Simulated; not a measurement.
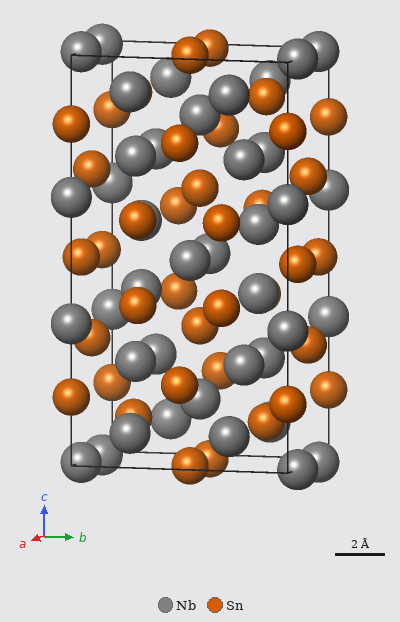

**Figure 1.** The input geometry (spheres-only view of the cell 2 times as large as that of the calculation, set on its symmetry axes, seen slightly off an axis).

## Geometry relaxation, with input and output: Nb6Sn5 (part 1 of 3)

- system: Nb6Sn5 (Immm, 22 atoms in the cell)
- method: DFT PBE, scalar-relativistic, plane waves, PAW, no spin polarisation

The structure derives from a Materials Project entry. It belongs to a series of runs on one base structure; here: structure listed in a database for this formula (Immm, No. 71).

## Input
```yaml
crystal:
  lattice:
    - [-2.838053, 4.64233323, 8.46399999]
    - [2.838053, -4.64233323, 8.46399999]
    - [2.838053, 4.64233323, -8.46399999]
  atoms:
    - { symbol: Nb, position: [0.65406365, 0.65406365, 0.0] }
    - { symbol: Nb, position: [0.34593635, 0.34593635, 0.0] }
    - { symbol: Nb, position: [0.0, 0.75847338, 0.75847338] }
    - { symbol: Nb, position: [0.0, 0.24152662, 0.24152662] }
    - { symbol: Nb, position: [0.5, 0.0, 0.0] }
    - { symbol: Nb, position: [0.0, 0.5, 0.0] }
    - { symbol: Nb, position: [0.0, 0.0, 0.5] }
    - { symbol: Nb, position: [0.5, 0.5, 0.5] }
    - { symbol: Nb, position: [0.64487439, 0.91575144, 0.72912295] }
    - { symbol: Nb, position: [0.18662848, 0.91575144, 0.27087705] }
    - { symbol: Nb, position: [0.81337152, 0.08424856, 0.72912295] }
    - { symbol: Nb, position: [0.35512561, 0.08424856, 0.27087705] }
    - { symbol: Sn, position: [0.8324047, 0.8324047, 0.0] }
    - { symbol: Sn, position: [0.1675953, 0.1675953, 0.0] }
    - { symbol: Sn, position: [0.29462313, 0.79462313, 0.5] }
    - { symbol: Sn, position: [0.70537687, 0.20537687, 0.5] }
    - { symbol: Sn, position: [0.5, 0.74449577, 0.24449577] }
    - { symbol: Sn, position: [0.5, 0.25550423, 0.75550423] }
    - { symbol: Sn, position: [0.29716897, 0.60395523, 0.69321374] }
    - { symbol: Sn, position: [0.9107415, 0.60395523, 0.30678626] }
    - { symbol: Sn, position: [0.0892585, 0.39604477, 0.69321374] }
    - { symbol: Sn, position: [0.70283103, 0.39604477, 0.30678626] }
basis:
  ecutwfc: 420
kpoints:
  mp_grid: { grid: [8, 8, 8] }
hamiltonian:
  xc: pbe
scf:
  occupations: { method: gaussian, width: 0.1 }
output:
  forces: true
  stress: true
  eigenvalues: true
  write_density: true
  write_potential: true
  elf: true
  volumetric_format: npy
relax:
  adjacent_minimum: "off"
  f_tol: 0.01
  max_steps: 80
  cell: { stress_tol: 0.05 }
```

Launched with:
```bash
dft run input.yaml --threads 8 --pin off --max-ram 20480MiB --backend cpu --events-out ev --progress --plain --runs-dir out
```

## The program's output
```
Engine: dft, x86_64-unknown-linux-gnu
Pseudopotentials: kind: paw
Pseudopotential: Nb, paw, valence charge 13, recommended cutoff 420 eV (normal), Nb.paw
Pseudopotential: Sn, paw, valence charge 14, recommended cutoff 420 eV (normal), Sn.paw
Functional definition: PBE
  parameter kappa = 0.804
  parameter beta = 0.06672455060314922
  exchange = pbe_x(kappa = kappa, mu = beta*pi^2/3)
  correlation = pbe_c(beta = beta)
Crystal: 22 atoms, lattice volume = 446.059 Å³
Basis set: ecut = 420 eV, 8779 PW (Γ), exchange–correlation on 144×144×144 points (8 copies of the dense FFT grid, shifted against one another)
Bands: 178, of which v1, the nominal top of the filled ones, is band 148 counted from 1 (147 counted from 0)
Symmetry: 8 space group operations
Space group: Immm (ITA 71), of the structure as read, at distance tolerance 7.6e-5 Å
k-points: 95 of 512
Non-local potential: Nb, projectors of the file, l = 0: 3, l = 1: 2, l = 2: 2, l = 3: 1
Non-local potential: Sn, projectors of the file, l = 0: 2, l = 1: 2, l = 2: 2, l = 3: 2
PAW form: soft (Blöchl's): semilocal exchange-correlation on the pseudo side does not see the compensation charge
PAW one-centre angular grid: Nb, 590 points (default); XC on 64 Gauss nodes
PAW one-centre angular grid: Sn, 590 points (default); XC on 64 Gauss nodes
Initial density: superposition of atomic densities (neutral atoms: chi_scale 0, normalization atom), corrected by the library's trained network
Initial wavefunctions: pseudopotential atomic-orbital guess
Functional: x = pbe(κ = 0.804, μ = 0.2195149727645171), c = pbe(β = 0.06672455060314922)
SCF iter   1: F=—  HF=-114872.791540 eV  |F-HF|=—  |Δ(HF+E_count)|=         —  Δρ=4.26e-3  dr2=1.10e-1  ethr=1.77e-3  ⟨swp⟩=6.0  Hψ=61667  notcnv=0
preconditioner: auto → Kerker (q_TF=auto, 2.548 Å⁻¹)  [metal: Δε(μ)=0.003 eV  Ē_g=13.868 eV  σ=0.100 eV  W_gap=0.02  n_scr=110 (ndim 8)  ℏωp=24.9 eV  f_vac=0.000  D(μ)=12.16/eV (n_scr^D=80)]
SCF iter   2: F=—  HF=-114872.782543 eV  |F-HF|=—  |Δ(HF+E_count)|=   9.00e-3  Δρ=2.41e-3  dr2=3.60e-2  ethr=3.72e-5  ⟨swp⟩=1.7  Hψ=20276  notcnv=0
SCF iter   3: F=—  HF=-114872.777849 eV  |F-HF|=—  |Δ(HF+E_count)|=   4.69e-3  Δρ=3.57e-4  dr2=9.56e-4  ethr=1.22e-5  ⟨swp⟩=2.0  Hψ=19579  notcnv=0
SCF iter   4: F=—  HF=-114872.777751 eV  |F-HF|=—  |Δ(HF+E_count)|=   9.83e-5  Δρ=8.41e-5  dr2=6.89e-5  ethr=3.23e-7  ⟨swp⟩=2.0  Hψ=19812  notcnv=0
SCF iter   5: F=—  HF=-114872.777611 eV  |F-HF|=—  |Δ(HF+E_count)|=   1.40e-4  Δρ=2.75e-5  dr2=1.19e-5  ethr=2.33e-8  ⟨swp⟩=2.0  Hψ=24568  notcnv=0
SCF iter   6: F=—  HF=-114872.777609 eV  |F-HF|=—  |Δ(HF+E_count)|=   1.71e-6  Δρ=9.57e-6  dr2=1.80e-6  ethr=4.02e-9  ⟨swp⟩=2.0  Hψ=23888  notcnv=0
SCF iter   7: F=—  HF=-114872.777609 eV  |F-HF|=—  |Δ(HF+E_count)|=   2.29e-7  Δρ=3.90e-6  dr2=2.67e-7  ethr=6.07e-10  ⟨swp⟩=2.0  Hψ=24509  notcnv=0
SCF iter   8: F=-114872.777609 eV  HF=-114872.777609 eV  |F-HF|=6.75e-9  |Δ(HF+E_count)|=   4.24e-8  Δρ=1.09e-6  dr2=1.06e-8  ethr=3.38e-11  ⟨swp⟩=13.2  Hψ=110303  notcnv=0
SCF 1 converged in 8 iterations: F = -114872.777609 eV  dr2 = 1.06e-8
  greatest PAW one-centre occupation: 0.998 electrons in one spin orbital (limit 2), on the Nb atom at site 7 (counted from 0), in its partial waves of l = 0
relax step   1: F+E_penalty+E_count = -114872.77760867 eV  Δ(F+E_penalty+E_count) = +0.000e0 eV  max|allowed force component| = 1.813e-1 eV/Å  Δτ_max = 0.0000 Å  P = +0.523 GPa  Ω = 446.059 Å³  (8 SCF iters, dr2 threshold 1.00e-7 eV, accepted)
Crystal: 22 atoms, lattice volume = 452.033 Å³
Basis set: ecut = 420 eV, 8859 PW (Γ), exchange–correlation on 144×144×144 points (8 copies of the dense FFT grid, shifted against one another)
Initial density: handed on by an earlier stage of this run
Initial wavefunctions: those handed on with the density
iter 1 solved again at ethr=1.05e-5 eV; its pass at ethr=3.10e-3 eV (dr2=3.11e-2 eV) is discarded
SCF iter   1: F=—  HF=-114872.763250 eV  |F-HF|=—  |Δ(HF+E_count)|=         —  Δρ=2.00e-3  dr2=3.11e-2  ethr=1.05e-5  ⟨swp⟩=1.9  Hψ=79003  notcnv=0
preconditioner: auto → Kerker (q_TF=auto, 2.542 Å⁻¹)  [metal: Δε(μ)=0.005 eV  Ē_g=13.874 eV  σ=0.100 eV  W_gap=0.03  n_scr=118 (ndim 8)  ℏωp=24.7 eV  f_vac=0.000  D(μ)=13.44/eV (n_scr^D=90)]
SCF iter   2: F=—  HF=-114872.760480 eV  |F-HF|=—  |Δ(HF+E_count)|=   2.77e-3  Δρ=1.17e-3  dr2=1.11e-2  ethr=1.05e-5  ⟨swp⟩=1.0  Hψ=16910  notcnv=0
SCF iter   3: F=—  HF=-114872.758666 eV  |F-HF|=—  |Δ(HF+E_count)|=   1.81e-3  Δρ=1.70e-4  dr2=4.49e-4  ethr=3.74e-6  ⟨swp⟩=2.0  Hψ=24739  notcnv=0
SCF iter   4: F=—  HF=-114872.758456 eV  |F-HF|=—  |Δ(HF+E_count)|=   2.10e-4  Δρ=4.09e-5  dr2=2.95e-5  ethr=1.52e-7  ⟨swp⟩=2.0  Hψ=21001  notcnv=0
SCF iter   5: F=—  HF=-114872.758451 eV  |F-HF|=—  |Δ(HF+E_count)|=   4.90e-6  Δρ=1.64e-5  dr2=4.29e-6  ethr=9.97e-9  ⟨swp⟩=2.0  Hψ=26218  notcnv=0
SCF iter   6: F=-114872.758450 eV  HF=-114872.758451 eV  |F-HF|=3.60e-7  |Δ(HF+E_count)|=   5.62e-7  Δρ=5.33e-6  dr2=4.72e-7  ethr=6.94e-10  ⟨swp⟩=11.9  Hψ=121035  notcnv=0
SCF 2 converged in 6 iterations: F = -114872.758450 eV  dr2 = 4.72e-7
relax step   2: F+E_penalty+E_count = -114872.75845019 eV  Δ(F+E_penalty+E_count) = +1.916e-2 eV  max|allowed force component| = 1.467e-1 eV/Å  Δτ_max = 0.0255 Å  P = -1.273 GPa  Ω = 452.033 Å³  energy of the carried Pulay correction = -1.738e-3 eV  (6 SCF iters, dr2 threshold 2.06e-6 eV, rejected (line search))
Crystal: 22 atoms, lattice volume = 447.591 Å³
Basis set: ecut = 420 eV, 8783 PW (Γ), exchange–correlation on 144×144×144 points (8 copies of the dense FFT grid, shifted against one another)
iter 1 solved again at ethr=3.25e-6 eV; its pass at ethr=3.10e-3 eV (dr2=9.61e-3 eV) is discarded
SCF iter   1: F=—  HF=-114872.785828 eV  |F-HF|=—  |Δ(HF+E_count)|=         —  Δρ=1.21e-3  dr2=9.97e-3  ethr=3.25e-6  ⟨swp⟩=2.0  Hψ=75266  notcnv=0
preconditioner: auto → Kerker (q_TF=auto, 2.547 Å⁻¹)  [metal: Δε(μ)=0.000 eV  Ē_g=13.899 eV  σ=0.100 eV  W_gap=0.00  n_scr=110 (ndim 8)  ℏωp=24.8 eV  f_vac=0.000  D(μ)=12.82/eV (n_scr^D=82)]
SCF iter   2: F=—  HF=-114872.784859 eV  |F-HF|=—  |Δ(HF+E_count)|=   9.69e-4  Δρ=7.13e-4  dr2=3.66e-3  ethr=3.25e-6  ⟨swp⟩=1.0  Hψ=16910  notcnv=0
SCF iter   3: F=—  HF=-114872.784228 eV  |F-HF|=—  |Δ(HF+E_count)|=   6.31e-4  Δρ=1.05e-4  dr2=1.79e-4  ethr=1.23e-6  ⟨swp⟩=2.0  Hψ=23836  notcnv=0
SCF iter   4: F=—  HF=-114872.784184 eV  |F-HF|=—  |Δ(HF+E_count)|=   4.37e-5  Δρ=2.93e-5  dr2=1.35e-5  ethr=6.04e-8  ⟨swp⟩=2.0  Hψ=21148  notcnv=0
SCF iter   5: F=—  HF=-114872.784053 eV  |F-HF|=—  |Δ(HF+E_count)|=   1.32e-4  Δρ=1.23e-5  dr2=2.36e-6  ethr=4.56e-9  ⟨swp⟩=2.0  Hψ=26349  notcnv=0
SCF iter   6: F=—  HF=-114872.784052 eV  |F-HF|=—  |Δ(HF+E_count)|=   3.21e-7  Δρ=3.90e-6  dr2=2.29e-7  ethr=7.98e-10  ⟨swp⟩=2.0  Hψ=21525  notcnv=0
SCF iter   7: F=—  HF=-114872.784052 eV  |F-HF|=—  |Δ(HF+E_count)|=   2.22e-8  Δρ=1.22e-6  dr2=1.67e-8  ethr=7.73e-11  ⟨swp⟩=2.0  Hψ=26367  notcnv=0
SCF iter   8: F=—  HF=-114872.784052 eV  |F-HF|=—  |Δ(HF+E_count)|=   2.79e-9  Δρ=3.98e-7  dr2=1.37e-9  ethr=5.64e-12  ⟨swp⟩=2.0  Hψ=26503  notcnv=0
SCF iter   9: F=-114872.784052 eV  HF=-114872.784052 eV  |F-HF|=1.16e-10  |Δ(HF+E_count)|=  3.49e-10  Δρ=1.23e-7  dr2=1.14e-10  ethr=1.00e-12  ⟨swp⟩=7.0  Hψ=76956  notcnv=0
SCF 3 converged in 9 iterations: F = -114872.784052 eV  dr2 = 1.14e-10
relax step   3: F+E_penalty+E_count = -114872.78405233 eV  Δ(F+E_penalty+E_count) = -6.444e-3 eV  max|allowed force component| = 1.954e-2 eV/Å  Δτ_max = 0.0125 Å  P = +0.049 GPa  Ω = 447.591 Å³  energy of the carried Pulay correction = -4.480e-4 eV  (9 SCF iters, accepted)
Crystal: 22 atoms, lattice volume = 447.765 Å³
iter 1 solved again at ethr=1.22e-7 eV; its pass at ethr=3.10e-3 eV (dr2=3.62e-4 eV) is discarded
SCF iter   1: F=—  HF=-114872.784307 eV  |F-HF|=—  |Δ(HF+E_count)|=         —  Δρ=1.74e-4  dr2=3.69e-4  ethr=1.22e-7  ⟨swp⟩=2.0  Hψ=64439  notcnv=0
preconditioner: auto → Kerker (q_TF=auto, 2.546 Å⁻¹)  [metal: Δε(μ)=0.003 eV  Ē_g=13.902 eV  σ=0.100 eV  W_gap=0.02  n_scr=110 (ndim 8)  ℏωp=24.8 eV  f_vac=0.000  D(μ)=12.87/eV (n_scr^D=82)]
SCF iter   2: F=—  HF=-114872.784295 eV  |F-HF|=—  |Δ(HF+E_count)|=   1.18e-5  Δρ=1.00e-4  dr2=1.26e-4  ethr=1.22e-7  ⟨swp⟩=1.0  Hψ=16910  notcnv=0
SCF iter   3: F=—  HF=-114872.784273 eV  |F-HF|=—  |Δ(HF+E_count)|=   2.24e-5  Δρ=1.54e-5  dr2=3.02e-6  ethr=4.25e-8  ⟨swp⟩=2.0  Hψ=19990  notcnv=0
SCF iter   4: F=—  HF=-114872.784152 eV  |F-HF|=—  |Δ(HF+E_count)|=   1.21e-4  Δρ=4.37e-6  dr2=2.29e-7  ethr=1.02e-9  ⟨swp⟩=2.0  Hψ=21511  notcnv=0
SCF iter   5: F=—  HF=-114872.784152 eV  |F-HF|=—  |Δ(HF+E_count)|=   5.55e-8  Δρ=1.58e-6  dr2=4.48e-8  ethr=7.74e-11  ⟨swp⟩=2.0  Hψ=26358  notcnv=0
SCF iter   6: F=-114872.784152 eV  HF=-114872.784152 eV  |F-HF|=3.71e-9  |Δ(HF+E_count)|=   7.28e-9  Δρ=4.99e-7  dr2=4.79e-9  ethr=8.06e-12  ⟨swp⟩=7.7  Hψ=84090  notcnv=0
SCF 4 converged in 6 iterations: F = -114872.784152 eV  dr2 = 4.79e-9
relax step   4: F+E_penalty+E_count = -114872.78415176 eV  Δ(F+E_penalty+E_count) = -9.943e-5 eV  max|allowed force component| = 5.099e-3 eV/Å  Δτ_max = 0.0024 Å  P = +0.001 GPa  Ω = 447.765 Å³  energy of the carried Pulay correction = -4.987e-4 eV  (6 SCF iters, dr2 threshold 2.39e-8 eV, accepted)
Initial wavefunctions: pseudopotential atomic-orbital guess (no wavefunctions were taken with the density)
iter 1 solved again at ethr=4.86e-8 eV; its pass at ethr=3.10e-3 eV (dr2=1.44e-4 eV) is discarded
SCF iter   1: F=—  HF=-114872.784776 eV  |F-HF|=—  |Δ(HF+E_count)|=         —  Δρ=9.86e-6  dr2=2.81e-8  ethr=4.86e-8  ⟨swp⟩=4.0  Hψ=109791  notcnv=0
preconditioner: auto → Kerker (q_TF=auto, 2.546 Å⁻¹)  [metal: Δε(μ)=0.002 eV  Ē_g=13.902 eV  σ=0.100 eV  W_gap=0.01  n_scr=110 (ndim 8)  ℏωp=24.8 eV  f_vac=0.000  D(μ)=12.88/eV (n_scr^D=82)]
SCF iter   2: F=—  HF=-114872.784651 eV  |F-HF|=—  |Δ(HF+E_count)|=   1.25e-4  Δρ=5.10e-6  dr2=9.85e-9  ethr=9.51e-12  ⟨swp⟩=2.8  Hψ=36719  notcnv=0
SCF iter   3: F=—  HF=-114872.784651 eV  |F-HF|=—  |Δ(HF+E_count)|=   2.82e-7  Δρ=6.14e-7  dr2=8.19e-10  ethr=3.33e-12  ⟨swp⟩=3.0  Hψ=33811  notcnv=0
iter 4 did not close the SCF: its close was put off for the readings that it lacked (scf_convergence_deferred on its scf_iter line)
SCF iter   4: F=-114872.784651 eV  HF=-114872.784651 eV  |F-HF|=1.16e-10  |Δ(HF+E_count)|=   2.88e-9  Δρ=1.18e-7  dr2=1.86e-10  ethr=1.00e-12  ⟨swp⟩=1.0  Hψ=16910  notcnv=0
iter 5 did not close the SCF: its close was put off for the readings that it lacked (scf_convergence_deferred on its scf_iter line)
SCF iter   5: F=-114872.784651 eV  HF=-114872.784651 eV  |F-HF|=1.46e-11  |Δ(HF+E_count)|=    0.00e0  Δρ=3.47e-8  dr2=2.63e-11  ethr=1.00e-12  ⟨swp⟩=1.0  Hψ=16910  notcnv=0
iter 6 did not close the SCF: its close was put off for the readings that it lacked (scf_convergence_deferred on its scf_iter line)
SCF iter   6: F=-114872.784651 eV  HF=-114872.784651 eV  |F-HF|=1.46e-11  |Δ(HF+E_count)|=  1.46e-11  Δρ=1.07e-8  dr2=9.84e-13  ethr=1.00e-12  ⟨swp⟩=1.0  Hψ=16910  notcnv=0
iter 7 did not close the SCF: its close was put off for the readings that it lacked (scf_convergence_deferred on its scf_iter line)
SCF iter   7: F=-114872.784651 eV  HF=-114872.784651 eV  |F-HF|=1.46e-11  |Δ(HF+E_count)|=  1.46e-11  Δρ=4.26e-9  dr2=1.31e-13  ethr=1.00e-12  ⟨swp⟩=1.0  Hψ=16910  notcnv=0
SCF iter   8: F=-114872.784651 eV  HF=-114872.784651 eV  |F-HF|=1.46e-11  |Δ(HF+E_count)|=    0.00e0  Δρ=1.26e-9  dr2=1.46e-14  ethr=1.00e-12  ⟨swp⟩=3.2  Hψ=48659  notcnv=0
SCF 5 converged in 8 iterations: F = -114872.784651 eV  dr2 = 1.46e-14
relax step   5: F+E_penalty+E_count = -114872.78465106 eV  Δ(F+E_penalty+E_count) = -4.993e-4 eV  max|allowed force component| = 5.093e-3 eV/Å  Δτ_max = 0.0000 Å  P = +0.001 GPa  Ω = 447.765 Å³  stress off target by 5.81e-3 GPa  SCF on the basis re-selected at this cell (its energy is not comparable with the rows above)  (8 SCF iters)
```

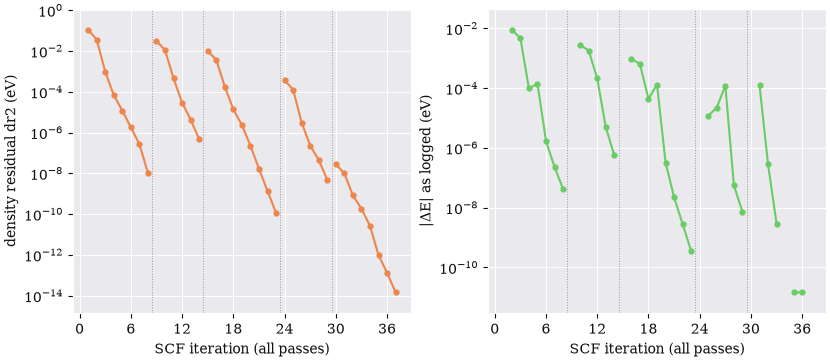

**Figure 2.** Convergence of the self-consistent field: density residual dr2 and size of the energy change against the SCF iteration. The dotted lines part the SCF passes of the relaxation: geometry steps, rejected trials and re-solves on a re-selected basis. The 5 passes take 6 to 9 iterations each, 37 in all.

Timing: the PBE cell relaxation behind this (22 atoms in its input) needed 3.6 min of wall time on 8 threads of Intel Xeon 6975P-C (Granite Rapids), with a peak memory of 6.9 GiB. The host was shared, and the program was a development build.
